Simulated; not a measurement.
# Geometry relaxation, with input and output: Hf2Si (part 1 of 2)

System: Hf2Si (6 atoms in the cell).
Method: DFT PBEsol, scalar-relativistic, plane waves, PAW, no spin polarisation.

The structure derives from a Materials Project entry. It belongs to a series of runs on one base structure; here: all atoms moved at random, sigma 0.05 A a component; relaxed back. Figures and captions count atoms from 1; the log counts them from 0 in places.

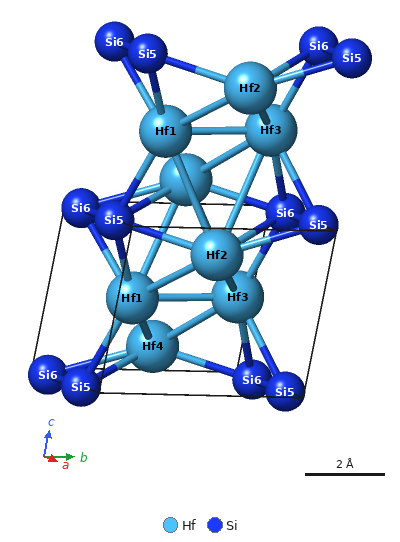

*The structure as given in the input (ball-and-stick view of the cell of the calculation, set on other vectors, repeated 1 × 1 × 2, seen slightly off an axis; atoms are numbered from 1 in the order of the input). An atom can appear more than once, as a periodic image.*

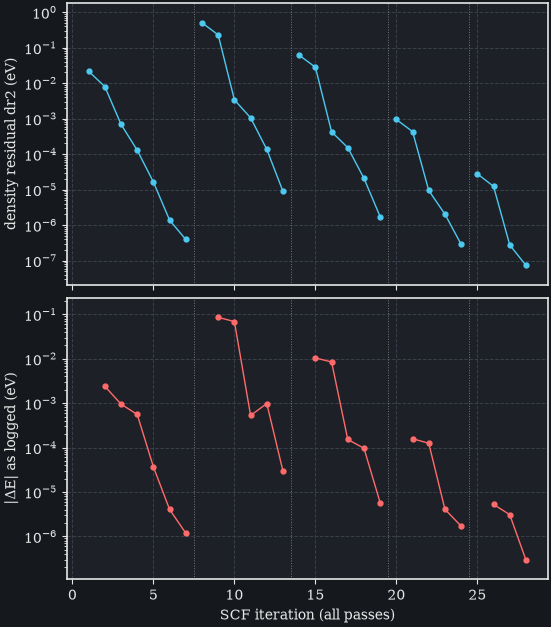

*Convergence of the self-consistent field: density residual dr2 and size of the energy change against the SCF iteration. The dotted lines part the SCF passes of the relaxation: geometry steps, rejected trials and re-solves on a re-selected basis.*

The 5 passes take 4 to 7 iterations each, 28 in all.

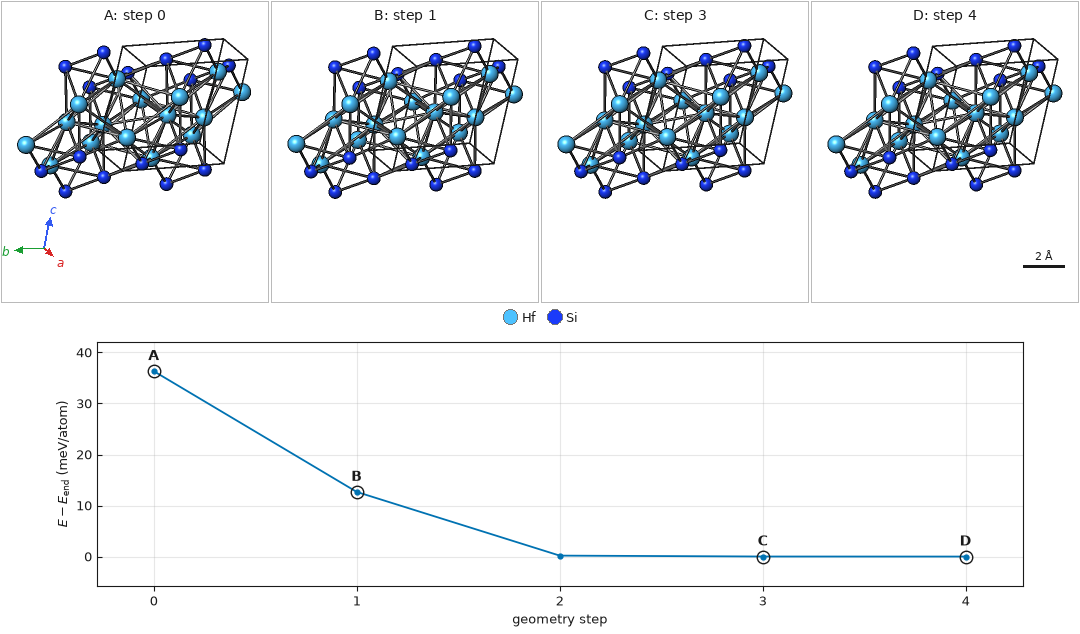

*Frames of the relaxation (ball-and-stick view of the cell of the calculation, repeated 2 × 2 × 1, seen at an oblique angle) above the curves, on which the letters mark them (the first geometry is step 0 here and step 1 in the log).*

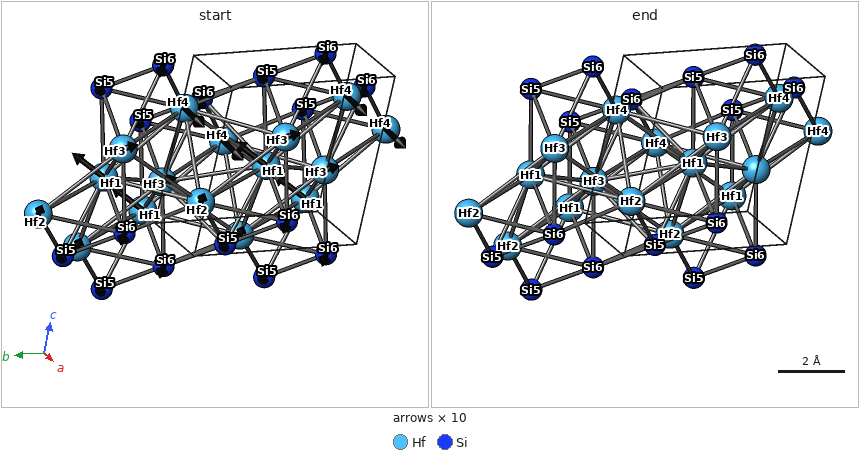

*Before (left) and after (right) the relaxation, at one scale (ball-and-stick view of the cell of the calculation, repeated 2 × 2 × 1, seen at an oblique angle). The black arrows give the displacements, magnified 10 times.*

The largest move is that of Hf1, 0.12 Å. Largest moves by element: Hf 0.12 Å, Si 0.05 Å. The lattice vectors keep their values. Among the contacts that change: Hf1–Hf4 3.299 → 3.474 Å, Hf1–Si6 2.907 → 2.773 Å, Hf1–Hf3 3.226 → 3.092 Å, Hf2–Hf4 2.968 → 3.092 Å. The space group (tolerance 0.01 Å) goes from P1 (No. 1) to I4/mcm (No. 140). After 4 geometry steps the energy has fallen by 36.3 meV per atom. Largest force component: 1.4 eV/Å at the start, 0.00032 eV/Å at the end. (Atoms are counted from 1 in the order of the input.)

The input and output of the run follow.

The input:
```yaml
crystal:
  lattice:
    - [-3.2553259393, 3.2553259393, 2.5716076328]
    - [3.2553259393, -3.2553259393, 2.5716076328]
    - [3.2553259393, 3.2553259393, -2.5716076328]
  atoms:
    - { symbol: Hf, position: [0.8287812074, 0.6288815903, 0.480524324] }
    - { symbol: Hf, position: [0.3390847081, 0.8431813205, 0.1800761127] }
    - { symbol: Hf, position: [0.1619916786, 0.3537579909, 0.4990843365] }
    - { symbol: Hf, position: [0.6829257888, 0.1798455711, 0.831896985] }
    - { symbol: Si, position: [0.74223096, 0.7464696676, 0.0019734959] }
    - { symbol: Si, position: [0.2449856571, 0.2478638596, 0.0064447459] }
basis:
  ecutwfc: 420
kpoints:
  mp_grid: { grid: [8, 8, 8] }
hamiltonian:
  xc: pbesol
scf:
  occupations: { method: gaussian, width: 0.15 }
output:
  forces: true
  stress: true
  eigenvalues: true
relax:
  adjacent_minimum: "off"
  f_tol: 0.01
  max_steps: 80
```

Launch command:
```bash
dft run input.yaml --threads 2 --pin off --max-ram 5120MiB --backend cpu --events-out ev --progress --plain --runs-dir out
```

Log:
```
Warning: output.stress: scf.convergence.dr2_threshold = 1e-7 eV (the SCF's general default) is looser than the 6e-10 eV advised for a printed stress (1e-10 eV for each atom of the cell: 6). What an SCF threshold leaves in a stress goes as its square root, and in the free energy as the threshold itself, and one threshold admits the most on a small cell: of the crystals measured, under no hybrid functional and no lock of the moments, on runs that ended without the residual-converged pass, on stresses that held no estimate of that error, the worst erred by over 100 MPa in a component at 1e-7 eV an atom and by under 5 at 1e-10. Every solve of this run answers to scf.convergence.dr2_threshold, and the tensor of one is reported: a single SCF on the reported geometry and on this run's grids (its basis.xc_grid and basis.ecutrho_ratio typed), with scf.convergence.dr2_threshold at 6e-10 eV or tighter, prints it and tightens no other solve. Else set scf.convergence.dr2_threshold to 6e-10 eV or tighter. The threshold is an SCF's pass mark: one that does not reach it within its budget of iterations ends unconverged, or closes short of it on a stop that the run arms, and scf.convergence.dr2_threshold's page says what that costs each kind of run
Engine: dft, x86_64-unknown-linux-gnu
Pseudopotentials: kind: paw
Pseudopotential: Hf, paw, valence charge 26, recommended cutoff 420 eV (normal), Hf.paw
Pseudopotential: Si, paw, valence charge 4, recommended cutoff 420 eV (normal), Si.paw
Functional definition: PBEsol
  exchange = pbesol_x
  correlation = pbesol_c
Crystal: 6 atoms, lattice volume = 109.007 Å³
Basis set: ecut = 420 eV, 2113 PW (Γ), exchange–correlation on 72×72×72 points (8 copies of the dense FFT grid, shifted against one another)
Bands: 68, of which v1, the nominal top of the filled ones, is band 56 counted from 1 (55 counted from 0)
Symmetry: 1 space group operations
Space group: P1 (ITA 1), of the structure as read, at distance tolerance 4.8e-5 Å
k-points: 260 of 512 (time reversal used)
Non-local potential: Hf, projectors of the file, l = 0: 3, l = 1: 2, l = 2: 2, l = 3: 3
Non-local potential: Si, projectors of the file, l = 0: 2, l = 1: 2, l = 2: 2
PAW form: soft (Blöchl's): semilocal exchange-correlation on the pseudo side does not see the compensation charge
PAW frozen core: Hf, regenerated for the run's functional, and the local potential with it (the file was generated under x = pbe(κ = 0.804, μ = 0.2195149727645171), c = pbe(β = 0.06672455060314922))
PAW frozen core: Si, regenerated for the run's functional, and the local potential with it (the file was generated under x = pbe(κ = 0.804, μ = 0.2195149727645171), c = pbe(β = 0.06672455060314922))
PAW one-centre angular grid: Hf, 590 points (default); XC on 64 Gauss nodes
PAW one-centre angular grid: Si, 110 points (default); XC on 64 Gauss nodes
Initial density: superposition of atomic densities (neutral atoms: chi_scale 0, normalization atom), corrected by the library's trained network
Initial wavefunctions: pseudopotential atomic-orbital guess
Functional: x = pbesol(κ = 0.804, μ = 0.12345679012345678), c = pbesol(β = 0.046)
SCF iter   1: F=—  HF=-63639.666587 eV  |F-HF|=—  |Δ(HF+E_count)|=         —  Δρ=4.37e-3  dr2=2.17e-2  ethr=1.77e-3  ⟨swp⟩=5.3  Hψ=59235  notcnv=0
preconditioner: auto → Kerker (q_TF=auto, 2.741 Å⁻¹)  [metal: Δε(μ)=0.003 eV  Ē_g=16.916 eV  σ=0.150 eV  W_gap=0.01  n_scr=38 (ndim 8)  ℏωp=36.3 eV  f_vac=0.000  D(μ)=2.43/eV (n_scr^D=16)]
SCF iter   2: F=—  HF=-63639.664191 eV  |F-HF|=—  |Δ(HF+E_count)|=   2.40e-3  Δρ=2.53e-3  dr2=8.01e-3  ethr=1.94e-5  ⟨swp⟩=2.0  Hψ=21431  notcnv=0
SCF iter   3: F=—  HF=-63639.663241 eV  |F-HF|=—  |Δ(HF+E_count)|=   9.50e-4  Δρ=6.86e-4  dr2=6.92e-4  ethr=7.15e-6  ⟨swp⟩=2.0  Hψ=24990  notcnv=0
SCF iter   4: F=—  HF=-63639.662684 eV  |F-HF|=—  |Δ(HF+E_count)|=   5.56e-4  Δρ=3.29e-4  dr2=1.29e-4  ethr=6.18e-7  ⟨swp⟩=2.0  Hψ=30958  notcnv=0
SCF iter   5: F=—  HF=-63639.662648 eV  |F-HF|=—  |Δ(HF+E_count)|=   3.66e-5  Δρ=1.04e-4  dr2=1.64e-5  ethr=1.15e-7  ⟨swp⟩=2.0  Hψ=27293  notcnv=0
SCF iter   6: F=—  HF=-63639.662644 eV  |F-HF|=—  |Δ(HF+E_count)|=   4.03e-6  Δρ=3.28e-5  dr2=1.38e-6  ethr=2.23e-9  ⟨swp⟩=9.2  Hψ=99098  notcnv=0
SCF iter   7: F=-63639.662642 eV  HF=-63639.662643 eV  |F-HF|=4.87e-7  |Δ(HF+E_count)|=   1.18e-6  Δρ=2.01e-5  dr2=3.95e-7  ethr=1.23e-9  ⟨swp⟩=6.4  Hψ=79890  notcnv=0
SCF 1 converged in 7 iterations: F = -63639.662642 eV  dr2 = 3.95e-7
  greatest PAW one-centre occupation: 0.998 electrons in one spin orbital (limit 2), on the Hf atom at site 3 (counted from 0), in its partial waves of l = 3
relax step   1: F+E_penalty+E_count = -63639.66264218 eV  Δ(F+E_penalty+E_count) = +0.000e0 eV  max|allowed force component| = 1.367e0 eV/Å  Δτ_max = 0.0000 Å  (7 SCF iters, dr2 threshold 2.50e-6 eV, accepted)
Initial density: handed on by an earlier stage of this run
Initial wavefunctions: those handed on with the density
iter 1 solved again at ethr=4.46e-4 eV; its pass at ethr=3.10e-3 eV (dr2=4.99e-1 eV) is discarded
SCF iter   1: F=—  HF=-63639.960339 eV  |F-HF|=—  |Δ(HF+E_count)|=         —  Δρ=1.52e-2  dr2=5.04e-1  ethr=4.46e-4  ⟨swp⟩=1.0  Hψ=58340  notcnv=0  defer=642
preconditioner: auto → Kerker (q_TF=auto, 2.741 Å⁻¹)  [metal: Δε(μ)=0.004 eV  Ē_g=16.942 eV  σ=0.150 eV  W_gap=0.02  n_scr=38 (ndim 8)  ℏωp=36.3 eV  f_vac=0.000  D(μ)=2.39/eV (n_scr^D=16)]
SCF iter   2: F=—  HF=-63639.874837 eV  |F-HF|=—  |Δ(HF+E_count)|=   8.55e-2  Δρ=9.28e-3  dr2=2.29e-1  ethr=4.46e-4  ⟨swp⟩=1.0  Hψ=16314  notcnv=0  defer=642
SCF iter   3: F=—  HF=-63639.806194 eV  |F-HF|=—  |Δ(HF+E_count)|=   6.86e-2  Δρ=1.51e-3  dr2=3.39e-3  ethr=2.04e-4  ⟨swp⟩=2.0  Hψ=21186  notcnv=0  defer=642
SCF iter   4: F=—  HF=-63639.805667 eV  |F-HF|=—  |Δ(HF+E_count)|=   5.27e-4  Δρ=8.50e-4  dr2=1.06e-3  ethr=3.02e-6  ⟨swp⟩=2.0  Hψ=32026  notcnv=0  defer=1193
SCF iter   5: F=—  HF=-63639.804686 eV  |F-HF|=—  |Δ(HF+E_count)|=   9.81e-4  Δρ=3.41e-4  dr2=1.36e-4  ethr=9.47e-7  ⟨swp⟩=2.0  Hψ=31115  notcnv=0  defer=1303
SCF iter   6: F=-63639.804649 eV  HF=-63639.804656 eV  |F-HF|=7.38e-6  |Δ(HF+E_count)|=   2.93e-5  Δρ=7.38e-5  dr2=8.94e-6  ethr=8.93e-8  ⟨swp⟩=9.1  Hψ=93260  notcnv=0
SCF 2 converged in 6 iterations: F = -63639.804649 eV  dr2 = 8.94e-6
  greatest PAW one-centre occupation: 0.998 electrons in one spin orbital (limit 2), on the Hf atom at site 2 (counted from 0), in its partial waves of l = 3
relax step   2: F+E_penalty+E_count = -63639.80464889 eV  Δ(F+E_penalty+E_count) = -1.420e-1 eV  max|allowed force component| = 9.470e-1 eV/Å  Δτ_max = 0.1949 Å  (6 SCF iters, dr2 threshold 1.00e-4 eV, accepted)
SCF iter   1: F=—  HF=-63639.898662 eV  |F-HF|=—  |Δ(HF+E_count)|=         —  Δρ=5.43e-3  dr2=6.12e-2  ethr=5.41e-4  ⟨swp⟩=3.9  Hψ=29188  notcnv=0  defer=1404
preconditioner: auto → Kerker (q_TF=auto, 2.741 Å⁻¹)  [metal: Δε(μ)=0.006 eV  Ē_g=16.956 eV  σ=0.150 eV  W_gap=0.02  n_scr=38 (ndim 8)  ℏωp=36.3 eV  f_vac=0.000  D(μ)=2.47/eV (n_scr^D=16)]
SCF iter   2: F=—  HF=-63639.888253 eV  |F-HF|=—  |Δ(HF+E_count)|=   1.04e-2  Δρ=3.29e-3  dr2=2.82e-2  ethr=5.46e-5  ⟨swp⟩=1.0  Hψ=20555  notcnv=0  defer=1396
SCF iter   3: F=—  HF=-63639.879797 eV  |F-HF|=—  |Δ(HF+E_count)|=   8.46e-3  Δρ=5.37e-4  dr2=4.27e-4  ethr=2.51e-5  ⟨swp⟩=2.0  Hψ=19444  notcnv=0  defer=1396
SCF iter   4: F=—  HF=-63639.879645 eV  |F-HF|=—  |Δ(HF+E_count)|=   1.52e-4  Δρ=3.38e-4  dr2=1.53e-4  ethr=3.81e-7  ⟨swp⟩=2.1  Hψ=30955  notcnv=0  defer=1396
SCF iter   5: F=—  HF=-63639.879549 eV  |F-HF|=—  |Δ(HF+E_count)|=   9.64e-5  Δρ=1.28e-4  dr2=2.09e-5  ethr=5.00e-8  ⟨swp⟩=10.2  Hψ=98806  notcnv=0
SCF iter   6: F=-63639.879541 eV  HF=-63639.879543 eV  |F-HF|=2.31e-6  |Δ(HF+E_count)|=   5.74e-6  Δρ=3.31e-5  dr2=1.73e-6  ethr=1.86e-8  ⟨swp⟩=6.1  Hψ=71118  notcnv=0
SCF 3 converged in 6 iterations: F = -63639.879541 eV  dr2 = 1.73e-6
  greatest PAW one-centre occupation: 0.998 electrons in one spin orbital (limit 2), on the Hf atom at site 0 (counted from 0), in its partial waves of l = 3
relax step   3: F+E_penalty+E_count = -63639.87954067 eV  Δ(F+E_penalty+E_count) = -7.489e-2 eV  max|allowed force component| = 8.145e-2 eV/Å  Δτ_max = 0.0663 Å  (6 SCF iters, dr2 threshold 5.61e-5 eV, accepted)
```

The PBEsol relaxation behind this (6 atoms in its input) took 3.5 min on 2 threads of Intel Xeon 6975P-C (Granite Rapids), with a peak memory of 1.5 GiB. The host was shared, and the program was a development build.
